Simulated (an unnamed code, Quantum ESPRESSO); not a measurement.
# Lattice dynamics of SiC (Moissanite 3C) in two programs, part 2 of 4

Wanted: phonon bands, density of states and zone-centre response of SiC (Moissanite 3C).

Quantum ESPRESSO 7.5; DFT LDA, scalar-relativistic, plane waves, PseudoDojo norm-conserving pseudopotentials.

So far. Step 2 (A first look): A gap of 1.3 eV opens on this mesh, so the crystal is taken as an insulator; the start stands at -5.0 GPa. Step 4 (Self-consistent run for the response): The cell stands at -0.016 GPa, close enough for phonons. The relaxed cell has a = 4.325 Å (conventional setting).

**5. Phonons on a q mesh**

Linear response treats each wavevector in the unit cell, with no supercell; the 4×4×4 mesh fixes the range of the force constants to be had.

File ph.in:

```
phonons
 &inputph
    prefix='x',
    outdir='./tmp',
    fildyn='x.dyn',
    tr2_ph=1.0d-18,
    epsil=.true.,
    ldisp=.true.,
    nq1=4,
    nq2=4,
    nq3=4,
 /
```

On the command line:

```console
> OMP_NUM_THREADS=1 mpirun -n 8 ph.x -nk 8 -in ph.in > ph.out
```

Numbers of over 12 decimals in the logs are rounded to 6 here.

Log:

```text
[banners, grids, parts of the stress and lines that vanish by symmetry left out]
[banner, memory and clock lines left out]
Program PHONON v.7.5

[...]
Exchange-correlation= PW
                           (   1   4   0   0   0   0   0)
[...]
(   8 q-points):
[...]
kinetic-energy cut-off    =      82.0000  Ry
     charge density cut-off    =     328.0000  Ry
     convergence threshold     =      1.0E-18
[...]
Exchange-correlation= PW
                           (   1   4   0   0   0   0   0)
[...]
q = (   0.0000000   0.0000000   0.0000000 )
     25 Sym.Ops. (with q -> -q+G )
     G cutoff =  555.0506  (  13731 G-vectors)     FFT grid: ( 36, 36, 36)
     number of k points=    72
[...]
Mode symmetry, T_d (-43m)  point group:
[...]
Dielectric constant
[...]
End of electric fields calculation
          Dielectric constant in cartesian axis
          (       6.878386414       0.000000000      -0.000000000 )
          (       0.000000000       6.878386414       0.000000000 )
          (      -0.000000000       0.000000000       6.878386414 )
          Effective charges (d Force / dE) in cartesian axis without acoustic sum rule applied (asr)
           atom    1  Si    Mean Z*:        2.72210
      Ex  (        2.72210       -0.00000        0.00000 )
      Ey  (       -0.00000        2.72210        0.00000 )
      Ez  (       -0.00000        0.00000        2.72210 )
           atom    2  C     Mean Z*:       -2.72356
      Ex  (       -2.72356       -0.00000        0.00000 )
      Ey  (        0.00000       -2.72356        0.00000 )
      Ez  (        0.00000        0.00000       -2.72356 )
          Effective charges Sum: Mean:       -0.00146
[...]
Effective charges (d Force / dE) in cartesian axis with asr applied:
           atom    1  Si    Mean Z*:        2.72283
[...]
atom    2  C     Mean Z*:       -2.72283
[...]
Representation #   1 modes #   1   2   3
[...]
End of self-consistent calculation
     Convergence has been achieved
     Representation #   2 modes #   4   5   6
[...]
End of self-consistent calculation
     Convergence has been achieved
[...]
Dielectric constant in cartesian axis
          (       6.878386414       0.000000000      -0.000000000 )
          (       0.000000000       6.878386414       0.000000000 )
          (      -0.000000000       0.000000000       6.878386414 )
          Effective charges (d Force / dE) in cartesian axis without acoustic sum rule applied (asr)
           atom    1  Si    Mean Z*:        2.72210
      Ex  (        2.72210       -0.00000        0.00000 )
      Ey  (       -0.00000        2.72210        0.00000 )
      Ez  (       -0.00000        0.00000        2.72210 )
           atom    2  C     Mean Z*:       -2.72356
      Ex  (       -2.72356       -0.00000        0.00000 )
      Ey  (        0.00000       -2.72356        0.00000 )
      Ez  (        0.00000        0.00000       -2.72356 )
          Effective charges Sum: Mean:       -0.00146
[...]
Effective charges (d Force / dE) in cartesian axis with asr applied:
           atom    1  Si    Mean Z*:        2.72283
[...]
atom    2  C     Mean Z*:       -2.72283
[...]
Effective charges (d P / du) in cartesian axis
[...]
q = (    0.000000000   0.000000000   0.000000000 )
[...]
freq (    1) =       0.017587 [THz] =       0.586651 [cm-1]
     freq (    2) =       0.017587 [THz] =       0.586651 [cm-1]
     freq (    3) =       0.017587 [THz] =       0.586651 [cm-1]
     freq (    4) =      23.933217 [THz] =     798.326202 [cm-1]
     freq (    5) =      23.933217 [THz] =     798.326202 [cm-1]
     freq (    6) =      23.933217 [THz] =     798.326202 [cm-1]
[...]
Mode symmetry, T_d (-43m)  point group:
     freq (   1-   3) =          0.6  [cm-1]   --> T_2  G_15 P_4   I+R
     freq (   4-   6) =        798.3  [cm-1]   --> T_2  G_15 P_4   I+R
[...]
Mode symmetry, C_3v (3m)   point group:
[...]
Representation #   1 mode #   1
[...]
End of self-consistent calculation
     Convergence has been achieved
     Representation #   2 mode #   2
[...]
End of self-consistent calculation
     Convergence has been achieved
     Representation #   3 modes #   3   4
[...]
Convergence has been achieved
     Representation #   4 modes #   5   6
[...]
Convergence has been achieved
[...]
q = (   -0.250000000   0.250000000  -0.250000000 )
[...]
freq (    1) =       5.902575 [THz] =     196.888702 [cm-1]
     freq (    2) =       5.902575 [THz] =     196.888702 [cm-1]
     freq (    3) =      12.190893 [THz] =     406.644406 [cm-1]
     freq (    4) =      23.528171 [THz] =     784.815321 [cm-1]
     freq (    5) =      23.528171 [THz] =     784.815321 [cm-1]
     freq (    6) =      27.778948 [THz] =     926.605975 [cm-1]
[...]
Mode symmetry, C_3v (3m)   point group:
     freq (   1-   2) =        196.9  [cm-1]   --> E    L_3
     freq (   3-   3) =        406.6  [cm-1]   --> A_1  L_1
     freq (   4-   5) =        784.8  [cm-1]   --> E    L_3
     freq (   6-   6) =        926.6  [cm-1]   --> A_1  L_1
[...]
Mode symmetry, C_3v (3m)   point group:
[...]
Representation #   1 mode #   1
[...]
Convergence has been achieved
     Representation #   2 mode #   2
[...]
Convergence has been achieved
     Representation #   3 modes #   3   4
[...]
Convergence has been achieved
     Representation #   4 modes #   5   6
[...]
Convergence has been achieved
[...]
q = (    0.500000000  -0.500000000   0.500000000 )
[...]
freq (    1) =       7.810656 [THz] =     260.535425 [cm-1]
     freq (    2) =       7.810656 [THz] =     260.535425 [cm-1]
[...]
Mode symmetry, C_3v (3m)   point group:
     freq (   1-   2) =        260.5  [cm-1]   --> E    L_3
     freq (   3-   3) =        615.8  [cm-1]   --> A_1  L_1
     freq (   4-   5) =        773.1  [cm-1]   --> E    L_3
     freq (   6-   6) =        842.0  [cm-1]   --> A_1  L_1
[...]
Mode symmetry, C_2v (mm2)  point group:
[...]
Convergence has been achieved
[...]
Convergence has been achieved
[...]
Convergence has been achieved
[...]
Convergence has been achieved
[...]
q = (    0.000000000   0.500000000   0.000000000 )
[...]
Mode symmetry, C_2v (mm2)  point group:
     freq (   1-   1) =        276.5  [cm-1]   --> B_1  D_3  S_3
     freq (   2-   2) =        276.5  [cm-1]   --> B_2  D_4  S_4
     freq (   3-   3) =        402.1  [cm-1]   --> A_1  D_1  S_1
     freq (   4-   4) =        783.6  [cm-1]   --> B_1  D_3  S_3
     freq (   5-   5) =        783.6  [cm-1]   --> B_2  D_4  S_4
     freq (   6-   6) =        929.7  [cm-1]   --> A_1  D_1  S_1
[...]
Mode symmetry, C_s (m)     point group:
[...]
q = (    0.750000000  -0.250000000   0.750000000 )
[...]
Mode symmetry, C_s (m)     point group:
     freq (   1-   1) =        328.7  [cm-1]   --> A''
     freq (   2-   2) =        405.7  [cm-1]   --> A'
     freq (   3-   3) =        544.4  [cm-1]   --> A'
     freq (   4-   4) =        769.7  [cm-1]   --> A''
     freq (   5-   5) =        777.6  [cm-1]   --> A'
     freq (   6-   6) =        864.5  [cm-1]   --> A'
[...]
Mode symmetry, C_s (m)     point group:
[...]
q = (    0.500000000   0.000000000   0.500000000 )
[...]
Mode symmetry, C_s (m)     point group:
     freq (   1-   1) =        288.8  [cm-1]   --> A''
     freq (   2-   2) =        399.5  [cm-1]   --> A'
     freq (   3-   3) =        489.3  [cm-1]   --> A'
     freq (   4-   4) =        766.1  [cm-1]   --> A''
     freq (   5-   5) =        788.9  [cm-1]   --> A'
     freq (   6-   6) =        882.3  [cm-1]   --> A'
[...]
Mode symmetry, D_2d (-42m) point group:
[...]
Representation #   3 modes #   3   4
[...]
Convergence has been achieved
     Representation #   4 modes #   5   6
[...]
Convergence has been achieved
[...]
q = (    0.000000000  -1.000000000   0.000000000 )
[...]
freq (    5) =      23.056706 [THz] =     769.088925 [cm-1]
     freq (    6) =      24.907447 [THz] =     830.822998 [cm-1]
[...]
Mode symmetry, D_2d (-42m) point group:
     freq (   1-   2) =        366.4  [cm-1]   --> E    X_5  W_3
     freq (   3-   3) =        634.8  [cm-1]   --> B_2  X_3  W_2
     freq (   4-   5) =        769.1  [cm-1]   --> E    X_5  W_3
     freq (   6-   6) =        830.8  [cm-1]   --> A_1  X_1  W_1
[...]
Mode symmetry, S_4 (-4)    point group:
[...]
Convergence has been achieved
[...]
Convergence has been achieved
[...]
Convergence has been achieved
[...]
Convergence has been achieved
     Representation #   5 mode #   5
[...]
End of self-consistent calculation
     Convergence has been achieved
     Representation #   6 mode #   6
[...]
End of self-consistent calculation
     Convergence has been achieved
[...]
q = (   -0.500000000  -1.000000000   0.000000000 )
[...]
freq (    1) =      12.077704 [THz] =     402.868852 [cm-1]
     freq (    2) =      13.914919 [THz] =     464.151740 [cm-1]
     freq (    3) =      16.127649 [THz] =     537.960471 [cm-1]
     freq (    4) =      22.317127 [THz] =     744.419224 [cm-1]
     freq (    5) =      23.401287 [THz] =     780.582905 [cm-1]
     freq (    6) =      25.822751 [THz] =     861.354267 [cm-1]
[...]
Mode symmetry, S_4 (-4)    point group:
     freq (   1-   1) =        402.9  [cm-1]   --> B    W_3
     freq (   2-   2) =        464.2  [cm-1]   --> E*   W_2
     freq (   3-   3) =        538.0  [cm-1]   --> E    W_4
     freq (   4-   4) =        744.4  [cm-1]   --> A    W_1
     freq (   5-   5) =        780.6  [cm-1]   --> E*   W_2
     freq (   6-   6) =        861.4  [cm-1]   --> B    W_3
```

Numbers from this step:

```
miss of the charge sum rule                                        : 0.001460 e
largest acoustic frequency at the zone centre before the sum rule  : 0.59 cm⁻¹
highest optical zone-centre mode (no LO-TO term)                   : 798.3 cm⁻¹
lowest optical zone-centre mode                                    : 798.3 cm⁻¹
mean high-frequency dielectric constant                            : 6.878
largest Born charge in size (third of the trace)                   : 2.724 e
lowest mode on the q mesh (acoustic ones at the zone centre apart) : 196.9 cm⁻¹
```

Frequencies (cm⁻¹) at each irreducible wavevector; negative means imaginary. Frequencies by wavevector:

```tsv
q (fractions)	star	mode 1	mode 2	mode 3	mode 4	mode 5	mode 6
0 0 0	1	0.59	0.59	0.59	798.3	798.3	798.3
0 0 0.25	8	196.9	196.9	406.6	784.8	784.8	926.6
0 0 -0.5	4	260.5	260.5	615.8	773.1	773.1	842
0 0.25 0.25	6	276.5	276.5	402.1	783.6	783.6	929.7
0 0.25 -0.5	24	328.7	405.7	544.4	769.7	777.6	864.5
0 0.25 -0.25	12	288.8	399.5	489.3	766.1	788.9	882.3
0 -0.5 -0.5	3	366.4	366.4	634.8	769.1	769.1	830.8
0.25 -0.5 -0.25	6	402.9	464.1	538	744.4	780.6	861.4
```

Born charge (rows field, columns displacement), before the sum rule (e), principal values of the symmetric part by kind of site:

```tsv
atom	atoms with these values	low	middle	high	mean
Si1	1	2.72	2.72	2.72	2.72
C2	1	-2.72	-2.72	-2.72	-2.72
```

In full for C2:

```
-2.72  0.00  0.00
 0.00 -2.72  0.00
 0.00  0.00 -2.72
```

High-frequency dielectric tensor:

```
6.88 0.00 0.00
0.00 6.88 0.00
0.00 0.00 6.88
```

The acoustic modes at Γ come out as far as 0.6 cm⁻¹ from zero, where they should vanish, a small numerical error; the Born charges miss their sum rule by 0.0015 e, which is good.

**6. Fourier transform to real space**

The dynamical matrices of the mesh are Fourier-transformed to force constants in real space, after the long-range dipole part is taken out.

File q2r.in:

```
 &input
    fildyn='x.dyn',
    zasr='simple',
    flfrc='x.fc',
 /
```

On the command line:

```console
> q2r.x < q2r.in > q2r.out
```

Log:

```text
[banners, grids, parts of the stress and lines that vanish by symmetry left out]
[banner, memory and clock lines left out]
Program Q2R v.7.5

  reading grid info from file x.dyn0

  reading force constants from file x.dyn1
 macroscopic fields = T
   6.87839   0.00000  -0.00000
   0.00000   6.87839   0.00000
[...]
na=            1
[...]
na=            2
[...]
0.00000  -2.72356   0.00000
   0.00000   0.00000  -2.72356
  alpha Ewald:    1.692227
  nqs=            1
 q=   0.00000000  0.00000000  0.00000000
  reading force constants from file x.dyn2
  alpha Ewald:    1.692227
  nqs=            8
 q=  -0.25000000  0.25000000 -0.25000000
[...]
reading force constants from file x.dyn7
  alpha Ewald:    1.692227
  nqs=            3
[...]
reading force constants from file x.dyn8
  alpha Ewald:    1.692227
  nqs=            6
[...]
q=   0.00000000 -0.50000000 -1.00000000
 q=   0.00000000  0.50000000 -1.00000000

      q-space grid ok, #points =   64

      fft-check success (sum of imaginary terms < 10^-12)
```

**7. Interpolated phonon bands**

From the force constants any wavevector is cheap; points of the mesh come back as solved, but for the sum rule and, in polar crystals, the LO-TO term at Γ; the rest is interpolation.

File matdyn.in:

```
 &input
    asr='simple',
    flfrc='x.fc',
    flfrq='x.freq',
    flvec='x.modes',
    q_in_band_form=.true.,
    q_in_cryst_coord=.true.,
 /
8
  0.0000000   0.0000000   0.0000000  12  ! GAMMA
  0.0000000   0.5000000   0.5000000  12  ! X
 -0.0000000   0.6250000   0.3750000   1  ! U
 -0.3750000   0.3750000  -0.0000000  12  ! K
  0.0000000   0.0000000   0.0000000  12  ! GAMMA
 -0.0000000   0.5000000  -0.0000000  12  ! L
 -0.2500000   0.5000000   0.2500000  12  ! W
  0.0000000   0.5000000   0.5000000   1  ! X
```

On the command line:

```console
> matdyn.x -in matdyn.in > matdyn.out
```

Log:

```text
[banner, memory and clock lines left out]
Program MATDYN v.7.5

 mass for atomic type   1 not given; uses mass from file x.fc
 mass for atomic type   2 not given; uses mass from file x.fc
```

Numbers from this step:

| Property | Result |
| --- | --- |
| lowest frequency on the path | 0 cm⁻¹ |

Matdyn.x, sum rule simple. The phonon branches at the labelled points (cm⁻¹):

```tsv
point	branch 1	branch 2	branch 3	branch 4	branch 5	branch 6
Γ	0	0	0	798	798	974
X	366	366	635	769	769	831
U	353	447	569	760	764	863
jump to K	353	447	569	760	764	863
Γ	0	0	0	798	798	974
L	260	260	616	773	773	842
W	403	464	538	744	781	861
X	366	366	635	769	769	831
```

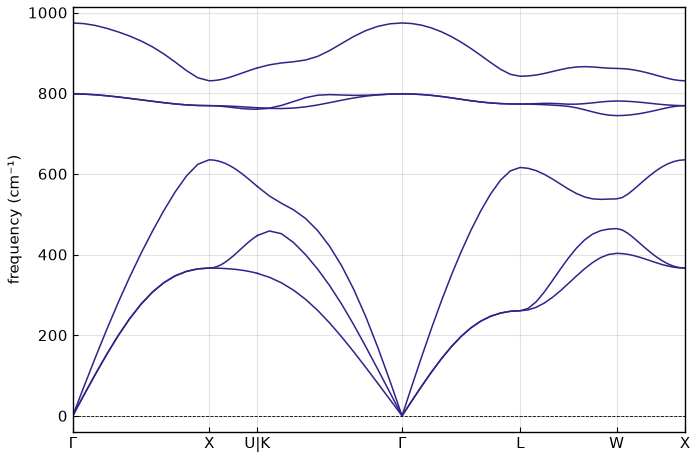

Phonon branches along the path.

All branches are real along the path.

**8. Sums over the zone**

Sums over the zone need many more wavevectors than were solved, so the interpolation is sampled on a dense mesh.

File matdyn.in:

```
 &input
    asr='simple',
    flfrc='x.fc',
    dos=.true.,
    fldos='x.dos',
    nk1=18,
    nk2=18,
    nk3=18,
    deltaE=1.0,
 /
```

On the command line:

```console
> matdyn.x -in matdyn.in > matdyn.out
```

Log:

```text
[banner, memory and clock lines left out]
Program MATDYN v.7.5

 mass for atomic type   1 not given; uses mass from file x.fc
 mass for atomic type   2 not given; uses mass from file x.fc
```

Numbers from this step:

- share of modes beyond 3i cm⁻¹ on the dense interpolated mesh: 0
- zero-point energy per atom: 111.4 meV
- heat capacity at 300 K: 13.40 J/(mol atoms K)
- vibrational entropy at 300 K: 8.396 J/(mol atoms K)

The phonon density of states has structure finer than the step of the table below, so its rows give means over 50 cm⁻¹, whole bins alone (the curve runs from 0 to 972 cm⁻¹). Peaks (cm⁻¹: height): total 366.0: 0.0146, 774.0: 0.105, 864.0: 0.0380; C 774.0: 0.0865, 864.0: 0.0347; Si 366.0: 0.0122, 540.0: 0.0121, 774.0: 0.0187, 864.0: 0.0033.

Tetrahedra. Phonon density of states against wavenumber; means over each step; values in 1/cm⁻¹/cell:

```tsv
wavenumber (cm⁻¹)	total	C	Si
50	7.9e-5	2.3e-5	5.7e-5
100	4.2e-4	1.2e-4	2.9e-4
150	0.00104	2.9e-4	7.5e-4
200	0.00224	6.0e-4	0.00164
250	0.00549	0.00137	0.00412
300	0.00938	0.00209	0.00729
350	0.0123	0.00225	0.0101
400	0.00820	0.00126	0.00695
450	0.00548	8.0e-4	0.00468
500	0.00371	5.9e-4	0.00312
550	0.00914	6.0e-4	0.00854
600	0.00244	9.6e-5	0.00234
650	3.8e-5	5.0e-7	3.7e-5
700	0	0	0
750	0.0187	0.0158	0.00294
800	0.0213	0.0168	0.00450
850	0.0115	0.0105	9.9e-4
900	0.00653	0.00538	0.00115
```

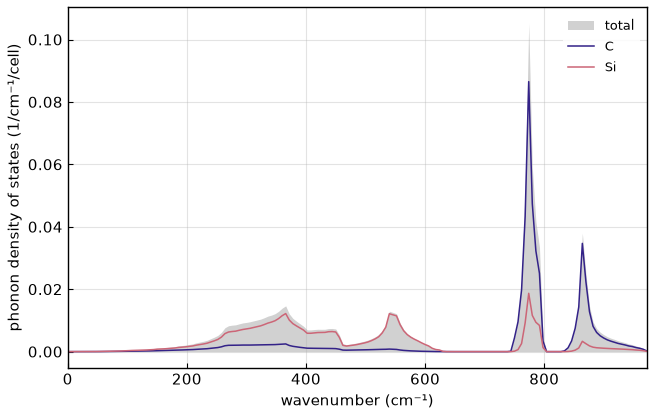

Phonon density of states, plotted against wavenumber.

Harmonic thermodynamic functions per atom, summed over the density of states scaled to three modes an atom; melting is ignored. Thermodynamic functions:

```tsv
T (K)	F_vib (meV/atom)	S (J/mol-atom/K)	C_V (J/mol-atom/K)
0	111.4	0	0
50	111.4	0.066	0.242
100	111.2	0.723	2.182
200	108.9	4.043	8.162
300	102.5	8.396	13.4
400	91.52	12.78	16.97
500	76.14	16.83	19.26
600	56.77	20.48	20.74
700	33.82	23.76	21.73
800	7.64	26.71	22.42
900	-21.44	29.38	22.91
1000	-53.17	31.81	23.27
```

At 300 K the heat capacity has reached 54 % of the Dulong-Petit value.

**9. Zone-centre analysis**

A rigid shift of the crystal must cost nothing, but grids and finite bases break this; the acoustic sum rule is imposed before the matrix is diagonalised again. With Born charges the intensities follow, and the static dielectric tensor.

File dynmat.in:

```
 &input
    fildyn='x.dyn1',
    asr='simple',
    fileig='dynmat.eig',
    lperm=.true.,
 /
```

On the command line:

```console
> dynmat.x -in dynmat.in > dynmat.out
```

Log:

```text
[banner, memory and clock lines left out]
Program DYNMAT v.7.5

     Reading Dynamical Matrix from file x.dyn1
     ...Force constants read
     ...epsilon and Z* read
     A direction for q was not specified:TO-LO splitting will be absent

     Polarizability (A^3 units)
     multiply by 0.337899 for Clausius-Mossotti correction
         9.462794    0.000000   -0.000000
         0.000000    9.462794    0.000000
        -0.000000    0.000000    9.462794

     IR activities are in (D/A)^2/amu units

# mode   [cm-1]    [THz]      IR
    1     -0.00   -0.0000    0.0000
    2     -0.00   -0.0000    0.0000
    3      0.00    0.0000    0.0000
    4    798.33   23.9332   20.3309
    5    798.33   23.9332   20.3309
    6    798.33   23.9332   20.3309

Electronic dielectric permittivity tensor (relative, adimensional)
         6.878386    0.000000   -0.000000
         0.000000    6.878386    0.000000
        -0.000000    0.000000    6.878386

 ... with zone-center polar mode contributions
        10.241790   -0.000000    0.000000
        -0.000000   10.241790    0.000000
         0.000000    0.000000   10.241790
```

Numbers from this step:

* mean static dielectric constant: 10.24

Unit eigenvectors of the mass-weighted matrix after the sum rule; no LO-TO term. The modes at Γ (shares of kinetic energy by element, %):

```tsv
mode	frequency (cm⁻¹)	symmetry	Si %	C %
1	0.0	acoustic	70	30
2	0.0	acoustic	70	30
3	0.0	acoustic	70	30
4	798.3	T2	30	70
5	798.3	T2	30	70
6	798.3	T2	30	70
```

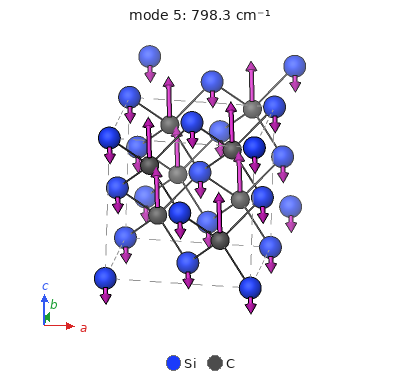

Displacement patterns of mode 5 at Γ; arrows are exaggerated. Bonds to atoms that aren't drawn are left out. 1×2×1 conventional cells are drawn. Some periodic images of atoms are drawn too.

Degenerate modes summed, no LO-TO term. Lines of the infrared spectrum (strongest = 100):

```tsv
position (cm⁻¹)	lines merged	label	IR intensity, relative
798	3	T2	100
```

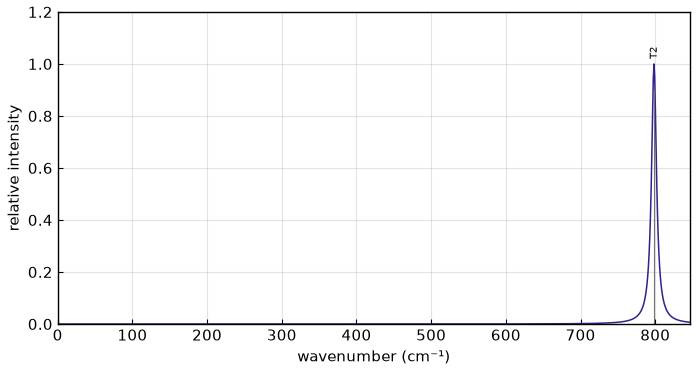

The infrared spectrum, broadened with Lorentzians of width 8 cm⁻¹; bars mark the lines.

Static dielectric tensor (ions relaxed, fixed cell):

```
10.24  0.00  0.00
 0.00 10.24  0.00
 0.00  0.00 10.24
```

The rule moves no optical mode by more than 0.1 cm⁻¹.

**10. Sum rules set otherwise: a sum rule for molecules or wires on a crystal**

This rule also removes rotations, which suits wires and not a crystal; it is tried to see the harm.

File dynmat.in:

```
 &input
    fildyn='x.dyn1',
    asr='one-dim',
    fileig='dynmat.eig',
    lperm=.true.,
 /
```

On the command line:

```console
> dynmat.x -in dynmat.in > dynmat.out
```

Log:

```text
[banner, memory and clock lines left out]
Program DYNMAT v.7.5

     Reading Dynamical Matrix from file x.dyn1
     ...Force constants read
     ...epsilon and Z* read
asr rotation axis in 1D system=    3
     Acoustic Sum Rule: || Z*(ASR) - Z*(orig)|| =    3.850662E+00
     Acoustic Sum Rule: ||dyn(ASR) - dyn(orig)||=    8.116415E-01
     A direction for q was not specified:TO-LO splitting will be absent

     Polarizability (A^3 units)
     multiply by 0.337899 for Clausius-Mossotti correction
         9.462794    0.000000   -0.000000
         0.000000    9.462794    0.000000
        -0.000000    0.000000    9.462794

     IR activities are in (D/A)^2/amu units

# mode   [cm-1]    [THz]      IR
    1     -0.00   -0.0000    0.0000
    2     -0.00   -0.0000    0.0000
    3      0.00    0.0000    0.0000
    4      0.00    0.0000    0.0000
    5    798.33   23.9332   20.3309
    6    798.33   23.9332   20.3309

Electronic dielectric permittivity tensor (relative, adimensional)
         6.878386    0.000000   -0.000000
         0.000000    6.878386    0.000000
        -0.000000    0.000000    6.878386

 ... with zone-center polar mode contributions
         8.560087   -1.681701    0.000000
        -1.681701    8.560087    0.000000
         0.000000    0.000000   10.241788
```

The run ended normally, but on settings that are not sound.

The fault: a sum rule for molecules or wires on a crystal; 1 optical mode is projected out to zero frequency, as if it were a rotation, and the static dielectric tensor is spoilt.

For a crystal the rule has to be 'simple' or 'crystal'.

Zone-centre frequencies as printed; negative means imaginary. Modes:

```tsv
mode	frequency (cm⁻¹)
1	0
2	0
3	0
4	0
5	798.3
6	798.3
```

(Part 2 of 4 ends here.)

[Host names and launcher messages were left out of these logs when they were recorded.]

[Logs are printed without paths, hosts, clocks, repeated set-up lines and the standing remarks that a program may print on its own settings, such as how far it seeks lower states.]

[Hosts, paths, dates, database ids (printed as entryN), source tags and the programs' standing remarks are cut or masked in the printed files.]
